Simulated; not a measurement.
# C (Fd-3m): H_i (antibonding, by C), q = 0, part 2 of 2

Wanted: the geometry of H_i (antibonding, by C) at charge 0 in C (Fd-3m), and the states that it brings. We take a cell of 128 host atoms with 1 H put in.

Plane-wave PAW DFT, PBEsol; relaxation and single points of a defect supercell.

So far: Set-up; Relaxing the atoms, PBEsol.

**3. Single point**

Level of this step: plane-wave PAW DFT, PBEsol; single point of a neutral defect supercell on the structure relaxed with PBEsol.

The relaxed structure is kept and the sampling changed to a 2×2×2 shifted mesh. This run also reports how far each state near the gap is spread, and the spin density at the nuclei.

The sampling is now a 2×2×2 shifted mesh.

The input, q0_M1.point/input.yaml:

```yaml
crystal:
  checkpoint: "../q0_M1.relax.run"
  host: checkpoint
basis:
  ecutwfc: 420
  xc_grid: 2
hamiltonian:
  xc: pbesol
kpoints:
  mp_grid: { grid: [2, 2, 2], shift: [0.5, 0.5, 0.5] }
magnetization:
  spin_polarized: true
  initial_magnetization: 1
  spin_locking: { lock_magnetization: hard }
scf:
  occupations: { method: fermi_dirac, width: 0.01 }
  max_iter: 60
output:
  forces: true
  eigenvalues: true
  charged_corrections:
    epsilon: 5.87
    static_epsilon: 5.87
    defect_position: [0.634029, 0.455324, 0.455324]
  eigenstates: { localisation: true }
  populations: true
  efg: {}
checkpoint:
  read: "../q0_M1.relax.run"
  write: "../q0_M1.point.run"
  compress: false
  write_wavefunctions: false
  write_every: 100000
```

Started as:

```
dft run input.yaml --threads 8 --pin off --max-ram 22609MiB --backend cpu --events-out ev --progress --plain --runs-dir out
```

Numbers of over 12 decimals in the logs are rounded to 6 here.

Output:

```text
[...]
crystal.checkpoint: the structure is that of <dir>, a `relax` run, at its step 6: its result, under pbesol at a charge of 0 e; 129 atoms read, 0 with a starting moment; crystal.structure_sha256 for this input is
[...]
Crystal: 129 atoms, lattice volume = 718.125 Å³
Basis set: ecut = 420 eV, 14163 PW (Γ), exchange–correlation on 144×144×144 points (8 copies of the dense FFT grid, shifted against one another)
Bands: 386, of which v1, the nominal top of the filled ones, is band 257 counted from 1 (256 counted from 0)
Symmetry: 1 space group operations
[...]
k-points: 4 of 8 (time reversal used)
[...]
Starting moments: Σ|m| = 1 μB on 129 of 129 sites; this step starts from the density that it was given
[...]
iter 1 solved again at ethr=4.95e-6 eV; its pass at ethr=3.10e-3 eV (dr2=2.54e-2 eV) is discarded
[...]
SCF iter   6: F=-31583.156478 eV  HF=-31583.156478 eV  |F-HF|=1.96e-9  |Δ(HF+E_count)|=   4.30e-9  Δρ=7.90e-7 (↑6.83e-7 ↓7.90e-7)  dr2=8.75e-9  dr2_m=3.35e-10  M=1.000 μB ∫|m|=1.066 μB  ethr=1.95e-11  ⟨swp⟩=9.1  Hψ=11134  notcnv=0
SCF 1 converged in 6 iterations: F = -31583.156478 eV  dr2 = 8.75e-9
[...]
SCF converged after 6 iterations
Stability checked in part: among states of this total moment the steps that led to this state did not find it unstable. No probe was made; neither looks for a lower state of another moment (fixed_total_moment; see scf.lower_state_search)
Magnetization: 1.0000 μB (257.0000 up, 256.0000 down)
Absolute magnetization: 1.0669 μB (∫|ρ↑−ρ↓|, with the PAW one-centre terms)
[...]
Per-site moments (μB) at R_I (Å): [(4.402244883833295e-5, 0.634385), (3.0440191528727336e-5, 0.634405), (0.0002374, 0.634119), [... 126 left out ...]
Free energy (F): -31583.156478 eV
[...]
Internal energy: -31583.156478 eV  (E = F + TS)
E sigma→0 (E₀):  -31583.156478 eV
Fermi energy:    16.182167 (↑ 16.782423, ↓ 14.968413) eV
[...]
--- Forces (eV/Å), atoms counted from 1 ---
  atom   1  C      0.03597882     0.03379005     0.03423207
  atom   2  C     -0.03393584    -0.03527007    -0.03587691
  [... 75 atoms left out ...]
  atom  78  C     -0.05066452    -0.04914617    -0.09695554
  [... 5 atoms left out ...]
  atom  84  C     -0.05117398    -0.10350555    -0.05110409
  atom  85  C      0.06671180     0.00475442     0.00081056
  atom  86  C     -0.00915029    -0.01558304    -0.01720220
  [... 21 atoms left out ...]
  atom 108  C     -0.10022169    -0.05031177    -0.05220630
  atom 109  C      0.00009912     0.07095729    -0.00289723
  [... 5 atoms left out ...]
  atom 115  C      0.00133057     0.00241732     0.06601605
  atom 116  C     -0.01597992    -0.01695074    -0.00672901
  atom 117  C      0.03466820     0.03479368     0.03172649
  [... 11 atoms left out ...]
  atom 129  H      0.02797592     0.02443139     0.02799162
  max |Σ_I F_I| component: 1.76e-6 eV/Å
--- PAW observables at the nuclei: V_zz in 10²¹ V/m², potentials from the cell's mean, atoms counted from 1 ---
  [... 154 lines on atoms farther from the defect left out ...]
  atom  78  C  V_zz =    -0.345972   η = 0.5191   by run symmetry: allowed
            electrostatic potential = -419.179188 V   contact ρ = 859.415139 e/Å³   contact ρ_s (e/Å³): all electrons +0.408864, valence +0.418773
  [... 10 lines on atoms farther from the defect left out ...]
  atom  84  C  V_zz =    -0.344001   η = 0.5201   by run symmetry: allowed
[...]
atom  85  C  V_zz =    -0.016016   η = 0.0737   by run symmetry: allowed
[...]
atom  86  C  V_zz =    -0.345422   η = 0.5750   by run symmetry: allowed
[...]
atom 108  C  V_zz =    -0.344876   η = 0.5185   by run symmetry: allowed
[...]
atom 109  C  V_zz =    -0.014761   η = 0.1000   by run symmetry: allowed
[...]
atom 115  C  V_zz =    -0.016161   η = 0.0539   by run symmetry: allowed
[...]
atom 116  C  V_zz =    -0.344437   η = 0.5750   by run symmetry: allowed
[...]
atom 117  C  V_zz =    -0.020842   η = 0.0644   by run symmetry: allowed
[...]
atom 129  H  V_zz =    -0.013324   η = 0.1709   by run symmetry: allowed
[...]
--- Band table (eV; the first three rows and the last of 8) ---
[...]
[... further k-points left out ...]
--- Löwdin populations: 129 sites ---
  site symbol       q [e]    m [muB]
     0      C      3.9872     0.0001
     1      C      3.9875     0.0002
  [... 75 atoms left out ...]
    77      C      3.9900     0.0328
  [... 5 atoms left out ...]
    83      C      3.9900     0.0326
    84      C      4.0112     0.0020
    85      C      3.9901     0.0323
  [... 21 atoms left out ...]
   107      C      3.9900     0.0328
   108      C      4.0113     0.0019
  [... 5 atoms left out ...]
   114      C      4.0112     0.0020
   115      C      3.9901     0.0323
   116      C      4.0108     0.0015
  [... 11 atoms left out ...]
   128      H      0.8266     0.4615
  spilling = 0.003284 (of n_electrons = 513.000000)
```

Wall time 3 min (8 threads of Arm Neoverse V2, shared host); peak memory 9.2 GiB.

The column dr2 measures how far the density is from self-consistency, as an energy; F and HF (Harris–Foulkes) agree once it is small.

Under PBEsol at a 2×2×2 shifted mesh the largest force component on this structure is 0.10 eV/Å, so it isn't at rest in these settings.

States next to the filling edge at the first k-point, on the run's own zero (eigenstates.tsv). The participation number counts the atoms that a state is spread over, of 129; bands count from 0.

| spin | band | energy (eV) | occupation | participation | largest share on | share |
| --- | --- | --- | --- | --- | --- | --- |
| down | 250 | 12.003 | 1.00 | 94.9 | C33 | 0.02 |
| down | 251 | 12.265 | 1.00 | 128.2 | C24 | 0.01 |
| down | 252 | 12.265 | 1.00 | 128.2 | C128 | 0.01 |
| down | 253 | 12.787 | 1.00 | 128.2 | C117 | 0.01 |
| down | 254 | 13.301 | 1.00 | 128.2 | C85 | 0.01 |
| down | 255 | 13.301 | 1.00 | 128.2 | C109 | 0.01 |
| down | 256 | 16.629 | 0.00 | 10.3 | H129 | 0.29 |
| down | 257 | 18.036 | 0.00 | 127.8 | C78 | 0.01 |
| down | 258 | 18.036 | 0.00 | 127.8 | C84 | 0.01 |
| down | 259 | 18.052 | 0.00 | 124.4 | C117 | 0.01 |
| down | 260 | 18.092 | 0.00 | 122.3 | C109 | 0.01 |
| up | 251 | 12.257 | 1.00 | 128.2 | C24 | 0.01 |
| up | 252 | 12.258 | 1.00 | 128.2 | C7 | 0.01 |
| up | 253 | 12.779 | 1.00 | 128.1 | C117 | 0.01 |
| up | 254 | 13.293 | 1.00 | 128.1 | C127 | 0.01 |
| up | 255 | 13.293 | 1.00 | 128.2 | C23 | 0.01 |
| up | 256 | 15.498 | 1.00 | 7.5 | H129 | 0.35 |
| up | 257 | 18.027 | 0.00 | 127.8 | C78 | 0.01 |
| up | 258 | 18.027 | 0.00 | 127.8 | C84 | 0.01 |
| up | 259 | 18.043 | 0.00 | 124.5 | C117 | 0.01 |
| up | 260 | 18.084 | 0.00 | 122.3 | C109 | 0.01 |
| up | 261 | 18.084 | 0.00 | 122.3 | C115 | 0.01 |

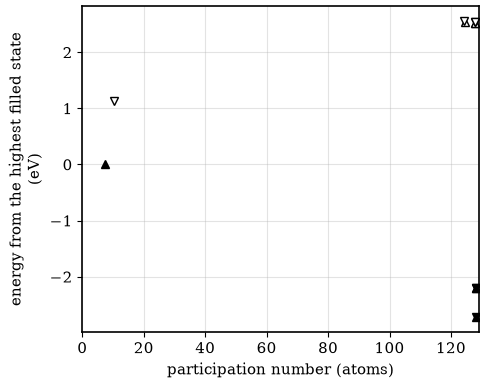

States next to the filling edge at the first k-point: energy against spread. Filled marks are occupied, open marks empty; triangles up and down are the spins.

Under PBEsol at the first k-point of a 2×2×2 shifted mesh, the highest filled state is spin up, spread over 7 of 129 atoms, and the lowest empty one, 1.13 eV above it, is spin down, spread over 10 of 129 atoms.

Löwdin populations of the atoms near the centre, and their excess over far atoms of the same element, which can also hold differences between inequivalent host sites (the log counts sites from 0):

| atom | distance from the centre (Å) | electrons | excess |
| --- | --- | --- | --- |
| H129 | 0.43 | 0.827 | - |
| C85 | 1.12 | 4.011 | 0.024 |
| C84 | 1.59 | 3.990 | 0.003 |
| C78 | 1.59 | 3.990 | 0.003 |
| C86 | 1.60 | 3.990 | 0.003 |
| C109 | 1.74 | 4.011 | 0.024 |
| C115 | 1.74 | 4.011 | 0.024 |
| C117 | 1.74 | 4.011 | 0.024 |

The largest moments in the atoms' spheres: H129 0.36, C102 0.03, C54 0.02, C114 0.02, C118 0.02, C78 0.02 μB.

Isotropic hyperfine couplings from the contact spin densities (Fermi contact term with core polarisation, no dipolar part), the largest:

| atom | isotope | distance from the centre (Å) | contact spin density (e/Å³) | A (MHz) |
| --- | --- | --- | --- | --- |
| H129 | 1H | 0.43 | 1.82 | 1208.1 |
| C78 | 13C | 1.59 | 0.409 | 68.1 |
| C108 | 13C | 2.08 | 0.409 | 68.1 |
| C84 | 13C | 1.59 | 0.407 | 67.8 |
| C110 | 13C | 2.08 | 0.400 | 66.6 |
| C86 | 13C | 1.60 | 0.398 | 66.3 |
| C116 | 13C | 2.08 | 0.398 | 66.3 |
| C102 | 13C | 3.26 | 0.336 | 55.9 |
| C114 | 13C | 3.26 | 0.334 | 55.6 |
| C54 | 13C | 2.66 | 0.334 | 55.6 |

**4. Results**

| Quantity | Value |
| --- | --- |
| charge | 0 |
| total moment | 1.00 μB, locked in the input |
| energy gained in the first finished relaxation of this state as set up | 8.15 eV, from the start as set up |
| largest displacement from the places given at the start | 0.43 Å |
| neighbours of H129 | C 1.54, C 1.54, C 1.54, C 1.55, C 1.80, C 1.80, C 1.80, C 1.81, C 1.81, C 1.81 Å |
| highest filled state at the first k-point | spin up, spread over 7 of 129 atoms |
| lowest empty state at the first k-point | 1.13 eV above it, spin down, spread over 10 of 129 atoms |
| largest moment in an atom's sphere | 0.36 μB on H129 |
| largest contact hyperfine coupling | 1208 MHz (1H, H129) |

In words: At charge 0 the cell relaxes by 8.15 eV from its start (a figure that depends in part on that start) in its first finished relaxation; after the last one (PBEsol) atoms stand up to 0.43 Å from the places given at the start; at the first k-point the highest filled state is spread over 7 of 129 atoms and the lowest empty one lies 1.13 eV above it. place-levels (PBEsol) holds charge 0 at 1 μB, and puts (+1/0) at 2.09 eV and (0/−1) at 3.29 eV above the valence top, with a gap of 4.02 eV. The energy fell by 8.151 eV from the randomly displaced start; against the sites as typed, H129 ends farthest off, by 0.43 Å, once the mean shift is taken out. Keep in mind: PBEsol makes the gap too small and tends to spread out bound carriers; force components of up to 0.10 eV/Å remain in a run at the final settings.

[Logs are printed without paths, hosts, clocks, repeated set-up lines and the standing remarks that a program may print on its own settings, such as how far it seeks lower states.]

[Hosts, paths, dates, database ids (printed as entryN), source tags and the programs' standing remarks are cut or masked in the printed files.]

[A defect's name tells the site on which it was built; relaxed atoms can leave that site.]

[For some hosts the program warned that the k-mesh of the response run may be too coarse for force constants and the static dielectric constant; such warnings are not shown here.]
